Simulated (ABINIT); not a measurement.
# A GW chain in ABINIT: Ca2Sn (Fm-3m)

Wanted: ground state, empty states, screening and self-energy for Ca2Sn (Fm-3m).

Program: ABINIT 10.8.3. Level of theory: PBEsol and many-body steps on it, plane waves. Results are calculated unless marked as measured.

### Step 1. Starting point

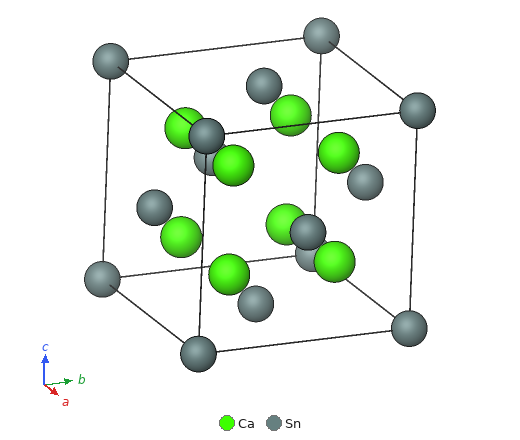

The starting structure, seen slightly off an axis (calcium green, tin teal). This picture shows the conventional cell, with its axes. Some periodic images of atoms are drawn too.

As a file:

```cif
data_structure
_symmetry_space_group_name_H-M 'P 1'
_symmetry_Int_Tables_number 1
_cell_length_a 5.3465
_cell_length_b 5.3465
_cell_length_c 5.3465
_cell_angle_alpha 60.000
_cell_angle_beta 60.000
_cell_angle_gamma 60.000
_cell_volume 108.07
loop_
_atom_site_label
_atom_site_type_symbol
_atom_site_fract_x
_atom_site_fract_y
_atom_site_fract_z
_atom_site_occupancy
Ca1 Ca 0.75000 0.75000 0.75000 1
Ca2 Ca 0.25000 0.25000 0.25000 1
Sn3 Sn 0.00000 0.00000 0.00000 1
```

The cell and positions are those that the Materials Project relaxed with its own functionals (PBE, PBE+U or r2SCAN), kept fixed.

### Step 2. Ground state

This step: ABINIT 10.8.3; DFT, PBEsol with spin-orbit coupling, plane waves, norm-conserving pseudopotentials.

The ground-state density comes first.

Input file run.abi:

```
acell 3*1.0 Angstrom
rprim 
  0.000000000000 3.780530860000 3.780530860000
  3.780530860000 0.000000000000 3.780530860000
  3.780530860000 3.780530860000 0.000000000000
ntypat 2
znucl 20 50
natom 3
typat 1 1 2
xred 
  0.750000000000 0.750000000000 0.750000000000
  0.250000000000 0.250000000000 0.250000000000
  0.000000000000 0.000000000000 0.000000000000
pp_dirpath "pseudos"
pseudos "Ca.upf, Sn.upf"
ecut 32
nspinor 2
ngkpt 4 4 4
nshiftk 1
shiftk 0 0 0
kptopt 1
chksymbreak 0
nband 44
occopt 1
tolvrs 1e-10
nstep 60
prtwf 0
optforces 0
optstress 0
indata_prefix "in"
outdata_prefix "out"
tmpdata_prefix "tmp"
```

The run is started by

```bash
> OMP_NUM_THREADS=1 mpirun -n 4 abinit run.abi > log
```

Numbers of over 12 decimals in the logs are rounded to 6 here.

The program printed:

```text
.Version 10.8.3 of ABINIT. v10.8.2 released Aug 2026.

 Symmetries : space group Fm -3 m (#225); Bravais cF (face-center cubic)
================================================================================
 Values of the parameters that define the memory need of the present run
     intxc =       0    ionmov =       0      iscf =       7    lmnmax =      17
     lnmax =      17     mgfft =      54  mpssoang =       5    mqgrid =    3001
     natom =       3  nloc_mem =       1    nspden =       1   nspinor =       2
    nsppol =       1      nsym =      48    n1xccc =    2501    ntypat =       2
    occopt =       1   xclevel =       2
-    mband =          44        mffmem =           1         mkmem =           2
       mpw =        6346          nfft =      157464          nkpt =           8
================================================================================
  Rough estimation (10% accuracy) of disk space for files :
================================================================================

--------------------------------------------------------------------------------
------------- Echo of variables that govern the present computation ------------
--------------------------------------------------------------------------------
 -outvars: echo values of preprocessed input variables --------
            acell      1.8897261259E+00  1.8897261259E+00  1.8897261259E+00 Bohr

      chksymbreak           0
             ecut      3.20000000E+01 Hartree
-          fftalg         312

              ixc     -116133
              kpt      0.00000000E+00  0.00000000E+00  0.00000000E+00
                       2.50000000E-01  0.00000000E+00  0.00000000E+00
                       5.00000000E-01  0.00000000E+00  0.00000000E+00
                       2.50000000E-01  2.50000000E-01  0.00000000E+00
                       5.00000000E-01  2.50000000E-01  0.00000000E+00
                      -2.50000000E-01  2.50000000E-01  0.00000000E+00
                       5.00000000E-01  5.00000000E-01  0.00000000E+00
                      -2.50000000E-01  5.00000000E-01  2.50000000E-01
         kptrlatt        4    0    0      0    4    0      0    0    4
          kptrlen      4.04135167E+01
P           mkmem           2
            natom           3
            nband          44
            ngfft          54      54      54
             nkpt           8
          nspinor           2
            nstep          60
             nsym          48
           ntypat           2
              occ      1.000000  1.000000  1.000000  1.000000  1.000000  1.000000
                       1.000000  1.000000  1.000000  1.000000  1.000000  1.000000
                       1.000000  1.000000  1.000000  1.000000  1.000000  1.000000
                       1.000000  1.000000  1.000000  1.000000  1.000000  1.000000
                       1.000000  1.000000  1.000000  1.000000  1.000000  1.000000
                       1.000000  1.000000  1.000000  1.000000  0.000000  0.000000
                       0.000000  0.000000  0.000000  0.000000  0.000000  0.000000
                       0.000000  0.000000
        optforces           0
        optstress           0
            prtwf           0
            rprim      0.0000000000E+00  3.7805308600E+00  3.7805308600E+00
                       3.7805308600E+00  0.0000000000E+00  3.7805308600E+00
                       3.7805308600E+00  3.7805308600E+00  0.0000000000E+00
          spgroup         225

           tolvrs      1.00000000E-10

             xred      7.5000000000E-01  7.5000000000E-01  7.5000000000E-01
                       2.5000000000E-01  2.5000000000E-01  2.5000000000E-01
[...]
znucl       20.00000   50.00000

================================================================================

 chkinp: Checking input parameters for consistency.

================================================================================
== DATASET  1 ==================================================================
-   mpi_nproc: 4, omp_nthreads: 1 (-1 if OMP is not activated)

--- !DatasetInfo
iteration_state: {dtset: 1, }
dimensions: {natom: 3, nkpt: 8, mband: 44, nsppol: 1, nspinor: 2, nspden: 1, mpw: 6346, }
cutoff_energies: {ecut:  32.0, pawecutdg:  -1.0, }
electrons: {nelect:   3.40000000E+01, charge:   0.00000000E+00, occopt:   1.00000000E+00, tsmear:   1.00000000E-02, }

 Real(R)+Recip(G) space primitive vectors, cartesian coordinates (Bohr,Bohr^-1):
 R(1)=  0.0000000  7.1441679  7.1441679  G(1)= -0.0699872  0.0699872  0.0699872
 R(2)=  7.1441679  0.0000000  7.1441679  G(2)=  0.0699872 -0.0699872  0.0699872
 R(3)=  7.1441679  7.1441679  0.0000000  G(3)=  0.0699872  0.0699872 -0.0699872
 Unit cell volume ucvol=  7.2926431E+02 bohr^3
 Angles (23,13,12)=  6.00000000E+01  6.00000000E+01  6.00000000E+01 degrees

 getcut: wavevector=  0.0000  0.0000  0.0000  ngfft=  54  54  54
         ecut(hartree)=     32.000   => boxcut(ratio)=   2.09960

--- Pseudopotential description ------------------------------------------------
- Ca Generated using ONCVPSP code by D. R. Hamann
- 20.00000  10.00000  180509                  znucl, zion, pspdat
12 -116133 2 -1 1746                          pspcod,pspxc,lmax,lloc,mmax
     nproj     2     3     2     0
     spin-orbit psp
        nprojso     4     2     0
  pspatm : epsatm=   12.46569982
         --- l  ekb(1:nproj) -->
[...]
1    2.999586    0.458246    0.000021
[...]
spin-orbit 1    0.048466   -0.009333    0.003358   -0.000050
  spin-orbit 2    0.003087    0.001219
 pspatm: atomic psp has been read  and splines computed

- Sn Generated using ONCVPSP code by D. R. Hamann
- 50.00000  14.00000  180509                  znucl, zion, pspdat
12 -116133 2 -1 1648                          pspcod,pspxc,lmax,lloc,mmax
     nproj     2     4     3     0
     spin-orbit psp
        nprojso     4     4     0
  pspatm : epsatm=   32.45284830
         --- l  ekb(1:nproj) -->
[...]
1    4.188992    0.729368    0.001303    0.000164
             2   -5.263083   -1.515295   -0.000068
  spin-orbit 1   -0.193361    0.130781    0.018794   -0.005486
  spin-orbit 2    0.043097    0.015686   -0.003875   -0.000147
 pspatm: atomic psp has been read  and splines computed

   1.95106443E+03                                ecore*ucvol(ha*bohr**3)
--------------------------------------------------------------------------------

_setup2: Arith. and geom. avg. npw (full set) are    6308.078    6308.049

================================================================================

--- !BeginCycle
iteration_state: {dtset: 1, }
solver: {iscf: 7, nstep: 60, nline: 4, wfoptalg: 0, }
tolerances: {tolvrs: 1.00E-10, }

     iter   Etot(hartree)      deltaE(h)  residm     vres2
 ETOT  1  -155.43620544055    -1.554E+02 4.876E-01 4.842E+01
 ETOT  2  -155.93427818517    -4.981E-01 1.112E-02 5.703E+01
 ETOT  3  -155.93936216883    -5.084E-03 2.907E-03 1.015E+01
 ETOT  4  -155.94012560837    -7.634E-04 2.518E-03 1.488E+00
 ETOT  5  -155.94025389804    -1.283E-04 9.542E-04 1.810E-01
 ETOT  6  -155.94026919803    -1.530E-05 1.267E-03 7.388E-03
 ETOT  7  -155.94027064993    -1.452E-06 6.247E-04 1.361E-04
 ETOT  8  -155.94027076555    -1.156E-07 6.217E-04 4.518E-06
 ETOT  9  -155.94027078019    -1.463E-08 2.794E-04 1.063E-05
 ETOT 10  -155.94027078370    -3.517E-09 2.517E-04 3.590E-08
 ETOT 11  -155.94027078413    -4.231E-10 1.218E-04 1.242E-07
 ETOT 12  -155.94027078421    -8.853E-11 1.178E-04 4.966E-08
 ETOT 13  -155.94027078423    -1.702E-11 1.447E-04 2.876E-10
 ETOT 14  -155.94027078423     7.674E-13 1.244E-04 5.780E-10
 ETOT 15  -155.94027078424    -1.131E-11 1.754E-04 1.389E-10
 ETOT 16  -155.94027078423     7.987E-12 1.447E-04 7.427E-13

 At SCF step   16       vres2   =  7.43E-13 < tolvrs=  1.00E-10 =>converged.

--- !ResultsGS
iteration_state: {dtset: 1, }
comment   : Summary of ground state results
lattice_vectors:
- [  0.0000000,   7.1441679,   7.1441679, ]
- [  7.1441679,   0.0000000,   7.1441679, ]
- [  7.1441679,   7.1441679,   0.0000000, ]
lattice_lengths: [  10.10338,   10.10338,   10.10338, ]
lattice_angles: [ 60.000,  60.000,  60.000, ] # degrees, (23, 13, 12)
lattice_volume:   7.2926431E+02
convergence: {deltae:  7.987E-12, res2:  7.427E-13, residm:  1.447E-04, diffor:  0.000E+00, }
etotal    :  -1.55940271E+02
entropy   :   0.00000000E+00
fermie    :   1.30645342E-01
cartesian_stress_tensor: null
pressure_GPa: null
xred      :
- [  7.5000E-01,   7.5000E-01,   7.5000E-01, Ca]
- [  2.5000E-01,   2.5000E-01,   2.5000E-01, Ca]
- [  0.0000E+00,   0.0000E+00,   0.0000E+00, Sn]
cartesian_forces: null
force_length_stats: {min: null, max: null, mean: null, }

 Integrated electronic density in atomic spheres:
 ------------------------------------------------
 Atom  Sphere_radius  Integrated_density
[...]
2        2.00000          7.57480806
    3        2.00000         10.54908443
================================================================================

 ----iterations are completed or convergence reached----

 Mean square residual over all n,k,spin=   18.472E-07; max=  14.467E-05
 reduced coordinates (array xred) for    3 atoms
       0.750000000000      0.750000000000      0.750000000000
       0.250000000000      0.250000000000      0.250000000000
       0.000000000000      0.000000000000      0.000000000000
 rms dE/dt=  0.0000E+00; max dE/dt=  0.0000E+00; dE/dt below (all hartree)
    1       0.000000000000      0.000000000000      0.000000000000
    2       0.000000000000      0.000000000000      0.000000000000
    3       0.000000000000      0.000000000000      0.000000000000

 cartesian coordinates (angstrom) at end:
    1      5.670796     5.670796     5.670796
    2      1.890265     1.890265     1.890265
    3      0.000000     0.000000     0.000000
 length scales=  1.889726125908  1.889726125908  1.889726125908 bohr
              =  1.000000000000  1.000000000000  1.000000000000 angstroms
 prteigrs : about to open file out_EIG
 Fermi (or HOMO) energy (hartree) =   0.13065   Average Vxc (hartree)=  -0.31228
 Eigenvalues (hartree) for nkpt=   8  k points:
 kpt#   1, nband= 44, wtk=  0.01563, kpt=  0.0000  0.0000  0.0000 (reduced coord)
  -1.37165   -1.37165   -1.37083   -1.37083   -0.68702   -0.68702   -0.68383   -0.68383
  -0.67334   -0.67334   -0.67334   -0.67334   -0.66982   -0.66982   -0.66982   -0.66982
  -0.61380   -0.61380   -0.61380   -0.61380   -0.57595   -0.57595   -0.57558   -0.57558
  -0.57558   -0.57558   -0.11350   -0.11350    0.11213    0.11213    0.12250    0.12250
   0.12250    0.12250    0.18660    0.18660    0.19604    0.19604    0.19604    0.19604
   0.28958    0.28979    0.29024    0.29025
 prteigrs : prtvol=0 or 1, do not print more k-points.

--- !EnergyTerms
iteration_state     : {dtset: 1, }
comment             : Components of total free energy in Hartree
kinetic             :  7.31481938753441E+01
hartree             :  4.26840141110154E+01
xc                  : -3.62894830692707E+01
Ewald energy        : -8.68763207904169E+01
psp_core            :  2.67538723819589E+00
local_psp           : -1.35687717050638E+02
non_local_psp       : -1.55943450984638E+01
total_energy        : -1.55940270784234E+02
total_energy_eV     : -4.24335093961264E+03
band_energy         : -1.90917593297658E+01

== END DATASET(S) ==============================================================
================================================================================

 -outvars: echo values of variables after computation  --------
           etotal     -1.5594027078E+02
            nband          44
             nkpt           8
          spgroup         225
 [... the other variables as echoed above ...]

 Calculation completed.
```

Run time: 86 s. Hardware: 4 MPI ranks of Arm Neoverse V2, shared host; peak memory 0.51 GiB; 5.7 min of CPU time.

This step gave:

* total energy: -4243.3509 eV
* gap: 0.5186 eV
* k of the valence top: 0.5, 0, 0
* k of the conduction bottom: 0.5, 0.5, 0
* least direct gap: 0.5935 eV

The gap is indirect, with the least direct gap 0.07 eV higher.

### Step 3. Empty states on the mesh, 2×2×2 mesh, 154 bands

The sums over transitions need many empty states on a uniform mesh; this step solves for them.

run.abi: that of step 2 with these lines changed.

```diff
@@ -17,3 +17,3 @@
 nspinor 2
-ngkpt 4 4 4
+ngkpt 2 2 2
 nshiftk 1
@@ -22,9 +22,10 @@
 chksymbreak 0
-nband 44
-occopt 1
-tolvrs 1e-10
+iscf -2
+irdden 1
+istwfk *1
+nband 154
+nbdbuf 14
+tolwfr 1e-09
 nstep 60
-prtwf 0
-optforces 0
-optstress 0
+prtvol 0
 indata_prefix "in"
```

The program printed:

```text
.Version 10.8.3 of ABINIT. v10.8.2 released Aug 2026.

 Symmetries : space group Fm -3 m (#225); Bravais cF (face-center cubic)
[... echo of the input left out ...]
== DATASET  1 ==================================================================
-   mpi_nproc: 4, omp_nthreads: 1 (-1 if OMP is not activated)
-    --> not optimal distribution: autoparal keyword recommended in input file <--

--- !DatasetInfo
iteration_state: {dtset: 1, }
dimensions: {natom: 3, nkpt: 3, mband: 154, nsppol: 1, nspinor: 2, nspden: 1, mpw: 6346, }
cutoff_energies: {ecut:  32.0, pawecutdg:  -1.0, }
electrons: {nelect:   3.40000000E+01, charge:   0.00000000E+00, occopt:   1.00000000E+00, tsmear:   1.00000000E-02, }

 Real(R)+Recip(G) space primitive vectors, cartesian coordinates (Bohr,Bohr^-1):
 R(1)=  0.0000000  7.1441679  7.1441679  G(1)= -0.0699872  0.0699872  0.0699872
 R(2)=  7.1441679  0.0000000  7.1441679  G(2)=  0.0699872 -0.0699872  0.0699872
 R(3)=  7.1441679  7.1441679  0.0000000  G(3)=  0.0699872  0.0699872 -0.0699872
 Unit cell volume ucvol=  7.2926431E+02 bohr^3
 Angles (23,13,12)=  6.00000000E+01  6.00000000E+01  6.00000000E+01 degrees

 getcut: wavevector=  0.0000  0.0000  0.0000  ngfft=  54  54  54
         ecut(hartree)=     32.000   => boxcut(ratio)=   2.09960

--- Pseudopotential description ------------------------------------------------
- Ca Generated using ONCVPSP code by D. R. Hamann
- 20.00000  10.00000  180509                  znucl, zion, pspdat
12 -116133 2 -1 1746                          pspcod,pspxc,lmax,lloc,mmax
     nproj     2     3     2     0
     spin-orbit psp
        nprojso     4     2     0
  pspatm : epsatm=   12.46569982
         --- l  ekb(1:nproj) -->
             0    0.973558   10.055048
             1    2.999586    0.458246    0.000021
             2   -3.446888   -1.091508
  spin-orbit 1    0.048466   -0.009333    0.003358   -0.000050
  spin-orbit 2    0.003087    0.001219
 pspatm: atomic psp has been read  and splines computed

- Sn Generated using ONCVPSP code by D. R. Hamann
- 50.00000  14.00000  180509                  znucl, zion, pspdat
12 -116133 2 -1 1648                          pspcod,pspxc,lmax,lloc,mmax
     nproj     2     4     3     0
     spin-orbit psp
        nprojso     4     4     0
  pspatm : epsatm=   32.45284830
         --- l  ekb(1:nproj) -->
             0    0.747598    5.585411
             1    4.188992    0.729368    0.001303    0.000164
             2   -5.263083   -1.515295   -0.000068
  spin-orbit 1   -0.193361    0.130781    0.018794   -0.005486
  spin-orbit 2    0.043097    0.015686   -0.003875   -0.000147
 pspatm: atomic psp has been read  and splines computed

--------------------------------------------------------------------------------

================================================================================
 prteigrs : about to open file out_EIG
 Non-SCF case, kpt    1 (  0.00000  0.00000  0.00000), residuals and eigenvalues=
  6.62E-10  9.20E-10  4.61E-10  6.84E-10  1.34E-10  9.03E-10  3.79E-10  7.34E-10
  1.62E-10  2.60E-10  3.42E-10  4.42E-10  1.10E-10  1.71E-10  2.20E-10  3.45E-10
  4.43E-10  5.52E-10  6.73E-10  8.98E-10  2.30E-10  9.55E-10  2.54E-10  2.97E-10
[...]
2.37E-05  3.20E-04
 -1.3717E+00 -1.3717E+00 -1.3708E+00 -1.3708E+00 -6.8702E-01 -6.8702E-01
 -6.8383E-01 -6.8383E-01 -6.7334E-01 -6.7334E-01 -6.7334E-01 -6.7334E-01
 -6.6982E-01 -6.6982E-01 -6.6982E-01 -6.6982E-01 -6.1380E-01 -6.1380E-01
[...]
1.1746E+00  1.1746E+00  1.1746E+00  1.1746E+00  1.1746E+00  1.1746E+00
  1.1795E+00  1.1795E+00  1.1800E+00  1.1800E+00  1.1800E+00  1.1800E+00
  1.2226E+00  1.2226E+00  1.2226E+00  1.2241E+00
 prteigrs : prtvol=0 or 1, do not print more k-points.

--- !ResultsGS
iteration_state: {dtset: 1, }
comment   : Summary of ground state results
lattice_vectors:
- [  0.0000000,   7.1441679,   7.1441679, ]
- [  7.1441679,   0.0000000,   7.1441679, ]
- [  7.1441679,   7.1441679,   0.0000000, ]
lattice_lengths: [  10.10338,   10.10338,   10.10338, ]
lattice_angles: [ 60.000,  60.000,  60.000, ] # degrees, (23, 13, 12)
lattice_volume:   7.2926431E+02
convergence: {deltae:  0.000E+00, res2:  0.000E+00, residm:  9.951E-10, diffor:  0.000E+00, }
etotal    :  -1.55940271E+02
entropy   :   0.00000000E+00
fermie    :   1.30645342E-01
cartesian_stress_tensor: null
pressure_GPa: null
xred      :
- [  7.5000E-01,   7.5000E-01,   7.5000E-01, Ca]
- [  2.5000E-01,   2.5000E-01,   2.5000E-01, Ca]
- [  0.0000E+00,   0.0000E+00,   0.0000E+00, Sn]
cartesian_forces: null
force_length_stats: {min: null, max: null, mean: null, }

 Integrated electronic density in atomic spheres:
 ------------------------------------------------
 Atom  Sphere_radius  Integrated_density
[...]
================================================================================

 ----iterations are completed or convergence reached----

 Mean square residual over all n,k,spin=   48.520E-11; max=  99.506E-11
 reduced coordinates (array xred) for    3 atoms
[...]
0.250000000000      0.250000000000      0.250000000000
       0.000000000000      0.000000000000      0.000000000000

 cartesian coordinates (angstrom) at end:
    1      5.670796     5.670796     5.670796
    2      1.890265     1.890265     1.890265
    3      0.000000     0.000000     0.000000
 length scales=  1.889726125908  1.889726125908  1.889726125908 bohr
              =  1.000000000000  1.000000000000  1.000000000000 angstroms
 prteigrs : about to open file out_EIG
 Eigenvalues (hartree) for nkpt=   3  k points:
 kpt#   1, nband=154, wtk=  0.12500, kpt=  0.0000  0.0000  0.0000 (reduced coord)
[...]
1.09361    1.09361    1.17461    1.17461    1.17461    1.17461    1.17461    1.17461
   1.17954    1.17954    1.18002    1.18002    1.18002    1.18002    1.22256    1.22257
   1.22260    1.22414
 prteigrs : prtvol=0 or 1, do not print more k-points.

== END DATASET(S) ==============================================================
================================================================================

 -outvars: echo values of variables after computation  --------
            nband         154
             nkpt           3
          spgroup         225
 [... the other variables as echoed above ...]

 Calculation completed.
```

It took 87 s on 4 MPI ranks; peak memory 0.46 GiB.

This step gave:

```
gap                                                           : 0.5186 eV
k of the valence top                                          : 0.5, 0, 0
k of the conduction bottom                                    : 0.5, 0.5, 0
least direct gap                                              : 0.5935 eV
k points computed                                             : 3
lowest point of the top converged band, above the valence top : 28.41 eV
```

On this mesh the gap is 0.519 eV.

[end of part 1 of 2]

[Paths, hosts, dates, memory and timing lines, banners, echoed tables and standing remarks are left out of the program output.]

[Logs are printed without paths, hosts, clocks, repeated set-up lines and the standing remarks that a program may print on its own settings, such as how far it seeks lower states.]

[Runs of the session that timed out or met a known fault of the program may be left out.]

[Hosts, paths, dates, database ids (printed as entryN), source tags and the programs' standing remarks are cut or masked in the printed files.]

[G0W0 gaps are taken among the corrected bands and points alone; a level outside them can change the order at an edge.]

[Where the unnamed code stands beside ABINIT at settings called matched, ABINIT's density can come from a denser mesh and the files from another edition; pairs whose starting gaps differed by over 0.03 eV were left out, so agreement reads better than it is.]
